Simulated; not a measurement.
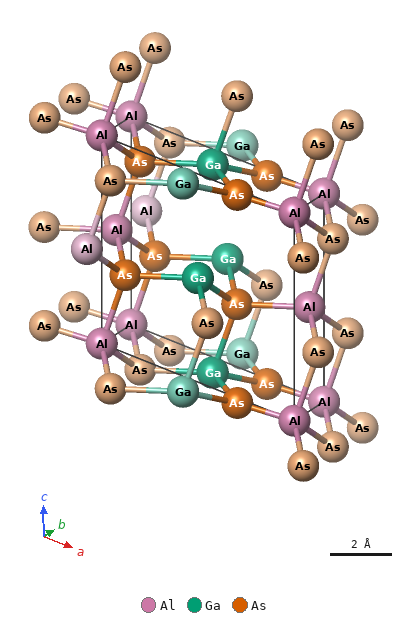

Figure 1. The input geometry (ball-and-stick view of the cell of the calculation, set on other vectors, seen slightly off an axis; neighbours outside the cell are drawn fainter). An atom can appear more than once, as a periodic image.

# Single-point calculation, with input and output: AlGaAs2

The run: single-point calculation of AlGaAs2 (Pm, 8 atoms in the cell). Method and program: DFT PBE, scalar-relativistic, plane waves, PAW, PAW set soft_1, no spin polarisation.

The structure derives from a Materials Project entry. Figures and captions count atoms from 1; the log counts them from 0 in places.

Log:
```
Engine: dft, aarch64-unknown-linux-gnu
Pseudopotentials: kind: paw
Pseudopotential: Al, paw, valence charge 3, recommended cutoff 420 eV (normal), [file]
Pseudopotential: Ga, paw, valence charge 13, recommended cutoff 420 eV (normal), [file]
Pseudopotential: As, paw, valence charge 15, recommended cutoff 420 eV (normal), [file]
Functional definition: PBE
  parameter kappa = 0.804
  parameter beta = 0.06672455060314922
  exchange = pbe_x(kappa = kappa, mu = beta*pi^2/3)
  correlation = pbe_c(beta = beta)
Crystal: 8 atoms, lattice volume = 188.851 Å³
Basis set: ecut = 420 eV, 3699 PW (Γ), exchange–correlation on 60×96×96 points (8 copies of the dense FFT grid, shifted against one another)
Bands: 56, of which v1, the nominal top of the filled ones, is band 46 counted from 1 (45 counted from 0)
Symmetry: 2 space group operations
Space group: Pm (ITA 6), of the structure as read, at distance tolerance 5.7e-5 Å
k-points: 50 of 128 (time reversal used)
Non-local potential: Al, projectors of the file, l = 0: 2, l = 1: 2, l = 2: 1
Non-local potential: Ga, projectors of the file, l = 0: 2, l = 1: 2, l = 2: 3, l = 3: 1
Non-local potential: As, projectors of the file, l = 0: 2, l = 1: 2, l = 2: 3, l = 3: 1
PAW form: soft (Blöchl's): semilocal exchange-correlation on the pseudo side does not see the compensation charge
PAW one-centre angular grid: Al, 110 points (default); XC on 64 Gauss nodes
PAW one-centre angular grid: Ga, 590 points (default); XC on 64 Gauss nodes
PAW one-centre angular grid: As, 590 points (default); XC on 64 Gauss nodes
Initial density: superposition of atomic densities (chi_scale 0.1, normalization cell, long waves kept (reshape's long-wave potential 0.06 eV rms))
Initial wavefunctions: pseudopotential atomic-orbital guess
Functional: x = pbe(κ = 0.804, μ = 0.2195149727645171), c = pbe(β = 0.06672455060314922)
SCF iter   1: F=—  HF=-28067.318994 eV  |F-HF|=—  |Δ(HF+E_count)|=         —  Δρ=4.14e-2  dr2=2.37e0  ethr=3.10e-3  ⟨swp⟩=6.6  Hψ=10770  notcnv=0  defer=9
preconditioner: auto → Resta (q_TF=auto, 2.420 Å⁻¹)  ε∞=3.4  [insulator: Δε(μ)=0.434 eV  Ē_g=12.592 eV  σ=0.050 eV  W_gap=1.00  n_scr=48 (ndim 8)  ℏωp=19.5 eV  f_vac=0.000  D(μ)=0.00/eV (n_scr^D=0)  ε∞_Penn≈3.4]
SCF iter   2: F=—  HF=-28066.951204 eV  |F-HF|=—  |Δ(HF+E_count)|=   3.68e-1  Δρ=2.20e-2  dr2=7.39e-1  ethr=2.58e-3  ⟨swp⟩=2.0  Hψ=3541  notcnv=0  defer=209
SCF iter   3: F=—  HF=-28066.817153 eV  |F-HF|=—  |Δ(HF+E_count)|=   1.34e-1  Δρ=4.25e-3  dr2=3.81e-2  ethr=8.04e-4  ⟨swp⟩=2.0  Hψ=5182  notcnv=0  defer=209
SCF iter   4: F=—  HF=-28066.797832 eV  |F-HF|=—  |Δ(HF+E_count)|=   1.93e-2  Δρ=2.00e-3  dr2=6.53e-3  ethr=4.14e-5  ⟨swp⟩=2.0  Hψ=4932  notcnv=0  defer=209
SCF iter   5: F=—  HF=-28066.801394 eV  |F-HF|=—  |Δ(HF+E_count)|=   3.56e-3  Δρ=6.41e-4  dr2=1.23e-3  ethr=7.10e-6  ⟨swp⟩=2.0  Hψ=3891  notcnv=0  defer=209
SCF iter   6: F=—  HF=-28066.802345 eV  |F-HF|=—  |Δ(HF+E_count)|=   9.51e-4  Δρ=2.61e-4  dr2=1.67e-4  ethr=1.34e-6  ⟨swp⟩=2.0  Hψ=4641  notcnv=0  defer=209
SCF iter   7: F=—  HF=-28066.802450 eV  |F-HF|=—  |Δ(HF+E_count)|=   1.05e-4  Δρ=9.78e-5  dr2=1.81e-5  ethr=1.82e-7  ⟨swp⟩=2.0  Hψ=4641  notcnv=0  defer=209
SCF iter   8: F=—  HF=-28066.802441 eV  |F-HF|=—  |Δ(HF+E_count)|=   8.69e-6  Δρ=2.62e-5  dr2=1.35e-6  ethr=1.97e-8  ⟨swp⟩=2.0  Hψ=4850  notcnv=0  defer=209
SCF iter   9: F=—  HF=-28066.802443 eV  |F-HF|=—  |Δ(HF+E_count)|=   1.82e-6  Δρ=8.65e-6  dr2=1.82e-7  ethr=1.46e-9  ⟨swp⟩=2.0  Hψ=4891  notcnv=0  defer=209
SCF iter  10: F=-28066.802443 eV  HF=-28066.802443 eV  |F-HF|=2.52e-8  |Δ(HF+E_count)|=   3.24e-8  Δρ=3.14e-6  dr2=2.29e-8  ethr=1.09e-10  ⟨swp⟩=14.6  Hψ=22986  notcnv=0
SCF 1 converged in 10 iterations: F = -28066.802443 eV  dr2 = 2.29e-8
  Residual-converged pass: ⟨swp⟩=1.0  Hψ=3000  notcnv=0  max |occ|·‖R‖ = 7.0e-9 eV (tolerance 1.0e-8 eV)  dr2=2.29e-8  dr2_onsite=1.48e-8  max |Δocc| = 4.2e-15
  greatest PAW one-centre occupation: 0.999 electrons in one spin orbital (limit 2), on the As atom at site 4 (counted from 0), in its partial waves of l = 2
```

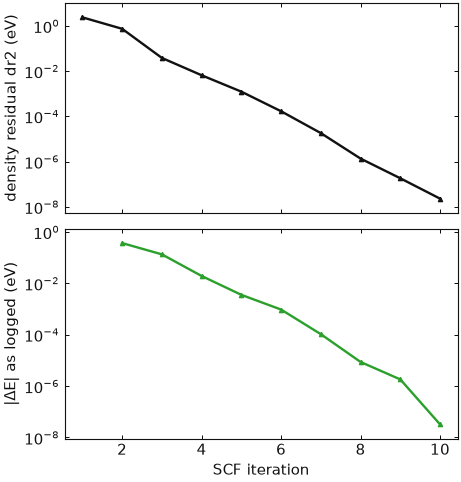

Figure 2. Convergence of the self-consistent field: density residual dr2 and size of the energy change against the SCF iteration. The residual falls at every step.

```
SCF converged after 10 iterations
Free energy (F): -28066.802443 eV
Harris-Foulkes:  -28066.802443 eV  (|F-HF|=2.52e-8)
Internal energy: -28066.802443 eV  (E = F + TS)
E sigma→0 (E₀):  -28066.802443 eV
Entropy (-TS):   -0.000000 eV (-0.000 meV/atom)
Fermi energy:    6.980771 eV
--- Per-component energies (eV) ---
  E_band       = -1238.994389
  E_kinetic    = 659.544839
  E_local      = -12790.231195  (includes V_loc(G=0)·N_el)
  E_nonlocal   = -1739.619409
  E_hartree    = 7181.161696
  E_xc         = -483.242247
  E_vxc        = -464.522354  (∫ρ·V_xc dr)
  E_paw        = -12973.870702  (= ΣΔE_a)
  E_vpaw       = -1266.488854  (= ΣTr[D̂ρ^β])
  E_aug_tail   = -0.000459  (compensation charges beyond the density's cutoff)
  E_ewald      = -7920.544967
  E_smearing   = -0.000000  (= −TS)
  E_closure    = 0.000000  (closes the sum)
  Σ components = -28066.802443   (vs F -28066.802443, Δ=0.00e0)
--- Forces (eV/Å), atoms counted from 1 ---
  atom   1  Al    -1.33346270    -0.76987505    -6.13426258
  atom   2  Al    -0.08540525    -0.04930874     0.05989038
  atom   3  Ga     0.47318824     0.27319536    -0.36333328
  atom   4  Ga     0.02979042     0.01719951    -0.59337804
  atom   5  As     0.27109263     0.15651540     7.86787967
  atom   6  As     0.54814840     0.31647363     0.05427539
  atom   7  As     0.29963759     0.17299584    -0.59077464
  atom   8  As    -0.20301059    -0.11720822    -0.30032084
  max |Σ_I F_I| component: 2.39e-5 eV/Å
--- Stress (GPa, compression-positive) ---
        0.470060       0.256041       2.470124
        0.256041       0.174409       1.426127
        2.470128       1.426129       9.109487
  P = ⅓ Tr σ = 3.2513 GPa (32.513 kbar)
--- Band table (eV; the first three rows and the last of 50) ---
  k-point 0: bands = ["-28.4312", "-28.4133", "-28.4124", "-28.3737", "-28.3719", "-28.3116", "-28.2799", "-28.2586", "-28.2451", "-28.2449", "-28.2347", "-28.2341", "-28.2209", "-28.2198", "-28.2167", "-28.2014", "-28.1859", "-28.1854", "-28.1522", "-28.1494", "-8.2188", "-8.1701", "-8.1548", "-8.1232", "-8.1187", "-7.9433", "-7.9240", "-7.9063", "-7.8662", "-7.8517", "-5.6795", "-4.1539", "-4.0246", "-3.6755", "0.0838", "0.6574", "1.1269", "4.0863", "4.4617", "4.8701", "5.4460", "5.4471", "5.7001", "6.1964", "6.3354", "6.4020", "7.2204", "7.9706", "8.2510", "8.3536", "8.9127", "10.1445", "10.2571", "10.7532", "10.8617", "10.9644"]
  k-point 1: bands = ["-28.4312", "-28.4133", "-28.4124", "-28.3737", "-28.3719", "-28.3116", "-28.2799", "-28.2586", "-28.2451", "-28.2449", "-28.2347", "-28.2341", "-28.2209", "-28.2198", "-28.2167", "-28.2014", "-28.1859", "-28.1854", "-28.1522", "-28.1494", "-8.2184", "-8.1700", "-8.1547", "-8.1231", "-8.1186", "-7.9441", "-7.9242", "-7.9066", "-7.8663", "-7.8517", "-5.5592", "-4.4492", "-3.9481", "-3.7094", "0.1561", "0.8514", "1.6897", "3.9135", "4.2140", "4.4710", "5.1841", "5.2156", "5.3790", "5.7997", "6.1921", "6.3026", "7.2963", "8.3052", "8.5593", "9.1269", "9.4468", "10.2804", "10.4295", "10.7988", "11.0424", "11.0578"]
  k-point 2: bands = ["-28.4312", "-28.4133", "-28.4124", "-28.3737", "-28.3719", "-28.3116", "-28.2799", "-28.2586", "-28.2451", "-28.2449", "-28.2347", "-28.2341", "-28.2209", "-28.2198", "-28.2167", "-28.2014", "-28.1859", "-28.1854", "-28.1522", "-28.1494", "-8.2179", "-8.1699", "-8.1546", "-8.1229", "-8.1185", "-7.9450", "-7.9245", "-7.9069", "-7.8664", "-7.8517", "-5.3699", "-4.7597", "-3.8665", "-3.7936", "0.2574", "1.0474", "2.9176", "3.1362", "3.6896", "4.4128", "4.4410", "4.8515", "5.3425", "5.9461", "6.0988", "6.1343", "7.4952", "8.4055", "8.8897", "9.0633", "10.2972", "10.4074", "11.0813", "11.2615", "11.2942", "11.6067"]
  k-point 49: bands = ["-28.4309", "-28.4133", "-28.4127", "-28.3727", "-28.3722", "-28.3112", "-28.2802", "-28.2585", "-28.2454", "-28.2440", "-28.2344", "-28.2339", "-28.2208", "-28.2200", "-28.2165", "-28.2010", "-28.1859", "-28.1857", "-28.1525", "-28.1486", "-8.2001", "-8.1968", "-8.1525", "-8.1327", "-8.1144", "-7.9495", "-7.9233", "-7.9046", "-7.8654", "-7.8499", "-4.3780", "-4.1633", "-3.5051", "-3.4763", "0.2497", "0.3918", "0.8678", "0.8998", "3.7650", "4.0861", "4.2176", "4.3314", "5.2620", "5.3880", "5.6742", "6.3598", "7.1278", "7.3626", "8.1678", "8.4532", "8.7724", "8.7852", "10.5093", "10.8707", "11.3351", "11.8138"]
```

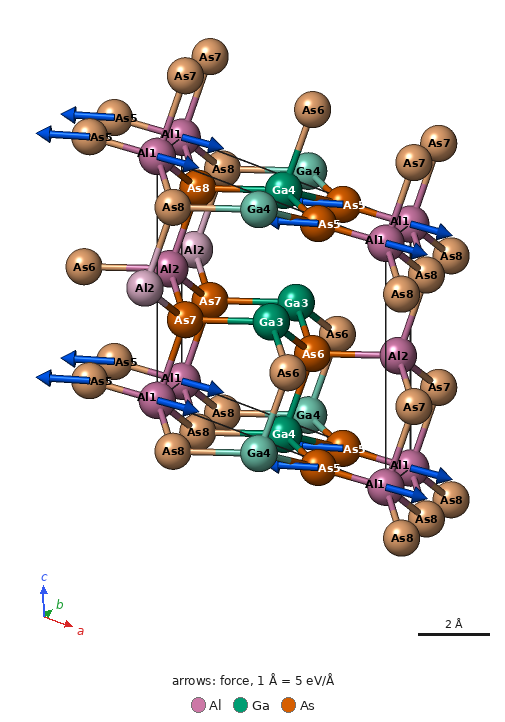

Figure 3. Forces on the atoms as blue arrows (ball-and-stick view of the cell of the calculation, set on other vectors, seen slightly off an axis; neighbours outside the cell are drawn fainter; atoms are numbered from 1 in the order of the input); the smallest are left out. The largest act on As5 (7.87 eV/Å); Al1 (6.32 eV/Å). The geometry is not a stationary point of this energy.

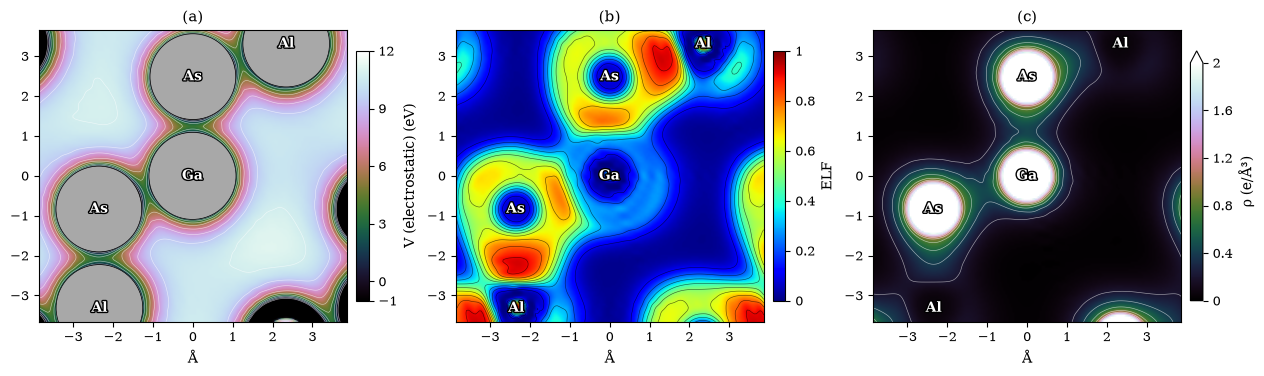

Figure 4. (a) electrostatic potential energy of an electron; (b) ELF; (c) valence charge density (pseudo) on the (010) plane of the conventional cell. Grey discs, where drawn, cover atomic cores. Away from the nuclei the density in this plane falls to 0.01 e/Å³ at its lowest. Outside the cores the potential energy rises away from the atoms and is highest about 2.3 Å from the nearest atoms; outside the discs it spans about 12 eV, and its zero is arbitrary. In a PAW calculation such maps are meaningful between the atoms, not at the nuclei.

This output came from the following input.

Input file:
```yaml
crystal:
  lattice:
    - [2.028655882, -3.5137350587, 0.0]
    - [-2.028655882, -1.1712450196, -6.6234030866]
    - [6.0859676461, 3.5137350587, 0.0]
  atoms:
    - { symbol: Al, position: [0.0, 0.0008108491, 0.000270283] }
    - { symbol: Al, position: [0.5, 0.0008108491, 0.500270283] }
    - { symbol: Ga, position: [0.0, 0.4995123827, 0.4998374609] }
    - { symbol: Ga, position: [0.5, 0.4995123827, 0.9998374609] }
    - { symbol: As, position: [0.0, 0.7046105047, 0.9755321691] }
    - { symbol: As, position: [0.5, 0.6261010145, 0.3753670048] }
    - { symbol: As, position: [0.0, 0.1235727537, 0.3745242512] }
    - { symbol: As, position: [0.5, 0.1235727537, 0.8745242512] }
basis:
  ecutwfc: 420
kpoints:
  mp_grid: { grid: [8, 4, 4] }
hamiltonian:
  xc: pbe
  pseudopotentials: { kind: paw, paw: { folder: soft_1 } }
scf:
  occupations: { method: gaussian, width: 0.05 }
output:
  forces: true
  stress: true
  eigenvalues: true
  write_density: true
  write_potential: true
  elf: true
  volumetric_format: npy
```

Command:
```bash
dft run input.yaml --threads 2 --pin off --max-ram 4096MiB --backend cpu --events-out ev --progress --plain --runs-dir out
```

Summary:

| quantity | value |
| --- | --- |
| outcome | converged |
| space group (tolerance 0.01 Å) | Pm (6) |
| electrons treated | 92 |
| free energy | −28066.8024 eV |
| Fermi energy | 6.981 eV |
| gap on the k-point mesh | 0.29 eV |
| pressure | 3.25 GPa |
| largest force (length of the vector) | 7.874 eV/Å |
| hardware | 2 threads of Arm Neoverse N1, 98 GiB of memory available, shared host |
| wall time | 82 s (CPU time 2.7 min) |
| peak memory | 0.65 GiB |
